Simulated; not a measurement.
WP$_{2}$: single-point calculation

WP$_{2}$ (Cmc2₁, 6 atoms in the cell), computed with DFT, PBEsol, plane waves, PAW, no spin polarisation.

The structure derives from an entry of the Crystallography Open Database. Figures and captions count atoms from 1; the log counts them from 0 in places.

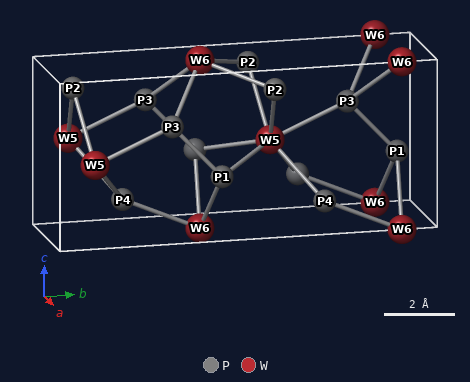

Figure 1. The structure as given in the input (ball-and-stick view of the cell 2 times as large as that of the calculation, set on its symmetry axes, seen slightly off an axis; atoms are numbered from 1 in the order of the input).

### Key numbers

| quantity | value |
| --- | --- |
| outcome | converged |
| space group (tolerance 0.01 Å) | Cmc2₁ (36) |
| electrons treated | 48 |
| free energy | −23476.2089 eV |
| Fermi energy | 15.382 eV |
| pressure | −2.12 GPa |
| largest force (length of the vector) | 0.193 eV/Å |
| hardware | 8 threads of Intel Xeon @ 2.50GHz (Skylake/Cascade Lake), 189 GiB of memory available, shared host |
| wall time | 8.7 s (CPU time 62 s) |
| peak memory | 0.55 GiB |

Settings chosen away from the usual ones: scf.algorithm = "density_mixing", scf.eigensolver.kind = "davidson". Spin–orbit coupling is left out, which matters for W.

### Input
```yaml
crystal:
  lattice:
    - [1.5824498126, -5.5799493391, 0.0]
    - [1.5824498126, 5.5799493391, 0.0]
    - [0.0, 0.0, 4.9731994109]
  atoms:
    - { symbol: P, position: [0.5701, 0.4299, 0.3833] }
    - { symbol: P, position: [0.4299, 0.5701, 0.8833] }
    - { symbol: P, position: [0.702, 0.298, 0.6997] }
    - { symbol: P, position: [0.298, 0.702, 0.1997] }
    - { symbol: W, position: [0.90686, 0.09314, 0.5] }
    - { symbol: W, position: [0.09314, 0.90686, 0.0] }
basis:
  ecutwfc: 420
  ecutrho_ratio: 4
kpoints:
  mp_grid: { grid: [10, 10, 6] }
hamiltonian:
  xc: pbesol
scf:
  occupations: { method: gaussian, width: 0.05 }
  algorithm: density_mixing
  eigensolver: { kind: davidson }
output:
  forces: true
  stress: true
```

Run as:
```bash
dft run input.yaml --threads 8 --pin off --max-ram 15360MiB --backend cpu --events-out ev --progress --plain --runs-dir out
```

### The program's output
```
Engine: dft, x86_64-unknown-linux-gnu
Pseudopotentials: kind: paw
Pseudopotential: P, paw, valence charge 5, recommended cutoff 420 eV (normal), P.paw
Pseudopotential: W, paw, valence charge 14, recommended cutoff 420 eV (normal), W.paw
Functional definition: PBEsol
  exchange = pbesol_x
  correlation = pbesol_c
Crystal: 6 atoms, lattice volume = 87.827 Å³
Basis set: ecut = 420 eV, 1735 PW (Γ), exchange–correlation on 80×80×72 points (8 copies of the dense FFT grid, shifted against one another)
Bands: 30, of which v1, the nominal top of the filled ones, is band 24 counted from 1 (23 counted from 0)
Symmetry: 4 space group operations
Space group: Cmc21 (ITA 36), of the structure as read, at distance tolerance 4.4e-5 Å
k-points: 124 of 600 (time reversal used)
Non-local potential: P, projectors of the file, l = 0: 2, l = 1: 2, l = 2: 2
Non-local potential: W, projectors of the file, l = 0: 3, l = 1: 2, l = 2: 2, l = 3: 1
PAW form: soft (Blöchl's): semilocal exchange-correlation on the pseudo side does not see the compensation charge
PAW frozen core: P, regenerated for the run's functional, and the local potential with it (the file was generated under x = pbe(κ = 0.804, μ = 0.2195149727645171), c = pbe(β = 0.06672455060314922))
PAW frozen core: W, regenerated for the run's functional, and the local potential with it (the file was generated under x = pbe(κ = 0.804, μ = 0.2195149727645171), c = pbe(β = 0.06672455060314922))
PAW one-centre angular grid: P, 110 points (default); XC on 64 Gauss nodes
PAW one-centre angular grid: W, 590 points (default); XC on 64 Gauss nodes
Initial density: superposition of atomic densities (neutral atoms: chi_scale 0, normalization atom), corrected by the library's trained network
Initial wavefunctions: pseudopotential atomic-orbital guess
Functional: x = pbesol(κ = 0.804, μ = 0.12345679012345678), c = pbesol(β = 0.046)
SCF iter   1: F=—  HF=-23476.223082 eV  |F-HF|=—  |Δ(HF+E_count)|=         —  Δρ=8.57e-3  dr2=7.89e-2  ethr=1.77e-3  ⟨swp⟩=6.5  Hψ=16019  notcnv=0
preconditioner: auto → Kerker (q_TF=auto, 2.467 Å⁻¹)  [metal: Δε(μ)=0.019 eV  Ē_g=7.971 eV  σ=0.050 eV  W_gap=0.20  n_scr=22 (ndim 8)  ℏωp=22.4 eV  f_vac=0.000  D(μ)=1.23/eV (n_scr^D=4)]
SCF iter   2: F=—  HF=-23476.210284 eV  |F-HF|=—  |Δ(HF+E_count)|=   1.28e-2  Δρ=3.92e-3  dr2=1.07e-2  ethr=1.64e-4  ⟨swp⟩=4.3  Hψ=8670  notcnv=0  defer=64
iter 3 solved again at ethr=2.17e-6 eV; its pass at ethr=2.23e-5 eV (dr2=1.04e-3 eV) is discarded
SCF iter   3: F=—  HF=-23476.209135 eV  |F-HF|=—  |Δ(HF+E_count)|=   1.15e-3  Δρ=1.25e-3  dr2=1.09e-3  ethr=2.17e-6  ⟨swp⟩=3.0  Hψ=14749  notcnv=0  defer=3
SCF iter   4: F=—  HF=-23476.208927 eV  |F-HF|=—  |Δ(HF+E_count)|=   2.08e-4  Δρ=1.83e-4  dr2=3.81e-5  ethr=2.17e-6  ⟨swp⟩=3.0  Hψ=7680  notcnv=0  defer=3
SCF iter   5: F=—  HF=-23476.208923 eV  |F-HF|=—  |Δ(HF+E_count)|=   3.92e-6  Δρ=5.45e-5  dr2=4.15e-6  ethr=7.95e-8  ⟨swp⟩=3.5  Hψ=8771  notcnv=0  defer=3
SCF iter   6: F=—  HF=-23476.208922 eV  |F-HF|=—  |Δ(HF+E_count)|=   7.03e-7  Δρ=1.36e-5  dr2=3.32e-7  ethr=8.64e-9  ⟨swp⟩=3.0  Hψ=7398  notcnv=0  defer=3
SCF iter   7: F=-23476.208922 eV  HF=-23476.208922 eV  |F-HF|=1.46e-8  |Δ(HF+E_count)|=   2.36e-8  Δρ=4.39e-6  dr2=2.28e-8  ethr=6.91e-10  ⟨swp⟩=3.8  Hψ=8673  notcnv=0  defer=2
SCF 1 converged in 7 iterations: F = -23476.208922 eV  dr2 = 2.28e-8
  Residual-converged pass: ⟨swp⟩=3.0  Hψ=8471  notcnv=0  max |occ|·‖R‖ = 6.6e-6 eV (tolerance 6.7e-6 eV)  dr2=2.36e-8  dr2_onsite=5.78e-10  max |Δocc| = 8.1e-9
  greatest PAW one-centre occupation: 1.000 electrons in one spin orbital (limit 2), on the W atom at site 5 (counted from 0), in its partial waves of l = 0
SCF converged after 7 iterations
Free energy (F): -23476.208922 eV
Harris-Foulkes:  -23476.208922 eV  (|F-HF|=1.46e-8)
Internal energy: -23476.206859 eV  (E = F + TS)
E sigma→0 (E₀):  -23476.207891 eV
Entropy (-TS):   -0.002064 eV (-0.344 meV/atom)
Fermi energy:    15.381651 eV
--- Per-component energies (eV) ---
  E_band       = -201.480885
  E_kinetic    = 1197.586059
  E_local      = -2111.942868  (includes V_loc(G=0)·N_el)
  E_nonlocal   = 140.980645
  E_hartree    = 793.722126
  E_xc         = -781.509041
  E_vxc        = -729.374405  (∫ρ·V_xc dr)
  E_paw        = -19089.361065  (= ΣΔE_a)
  E_vpaw       = -286.169374  (= ΣTr[D̂ρ^β])
  E_aug_tail   = -0.000104  (compensation charges beyond the density's cutoff)
  E_ewald      = -3626.310579
  E_core_change = 0.627969  (= ΣΔE_core)
  E_smearing   = -0.002064  (= −TS)
  E_closure    = 0.000000  (closes the sum)
  Σ components = -23476.208922   (vs F -23476.208922, Δ=0.00e0)
--- Forces (eV/Å), atoms counted from 1 ---
  atom   1  P      0.00000000     0.11463178    -0.14253868
  atom   2  P      0.00000000    -0.11463178    -0.14253868
  atom   3  P      0.00000000    -0.14328534     0.12899277
  atom   4  P      0.00000000     0.14328534     0.12899277
  atom   5  W      0.00000000     0.03690312     0.01354560
  atom   6  W      0.00000000    -0.03690312     0.01354560
  max |Σ_I F_I| component: 6.30e-7 eV/Å
--- Stress (GPa, compression-positive) ---
       -2.546787       0.000000       0.000000
        0.000000      -1.711434       0.000000
        0.000000       0.000000      -2.098266
  P = ⅓ Tr σ = -2.1188 GPa (-21.188 kbar)
```

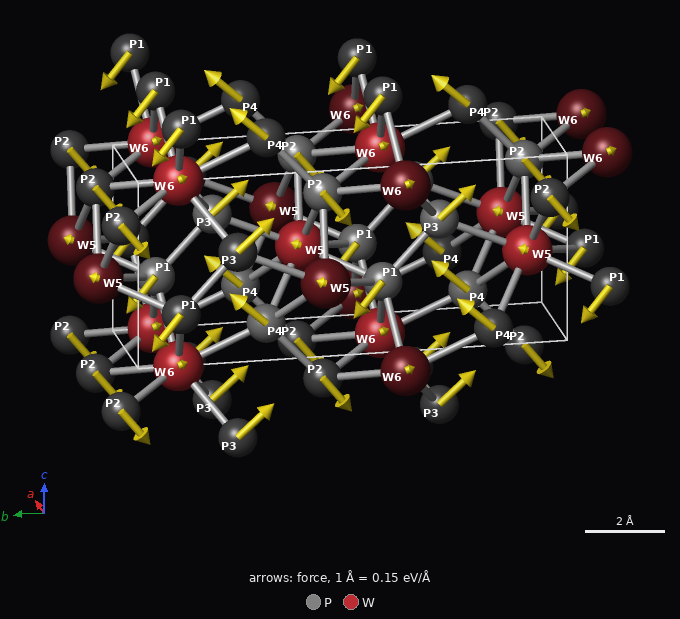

Figure 2. Forces on the atoms as yellow arrows (ball-and-stick view of the cell 2 times as large as that of the calculation, set on its symmetry axes, seen at an oblique angle; neighbours outside the cell are drawn fainter; atoms are numbered from 1 in the order of the input). The largest act on P3, P4 (0.19 eV/Å); P1, P2 (0.18 eV/Å). The geometry is not a stationary point of this energy.
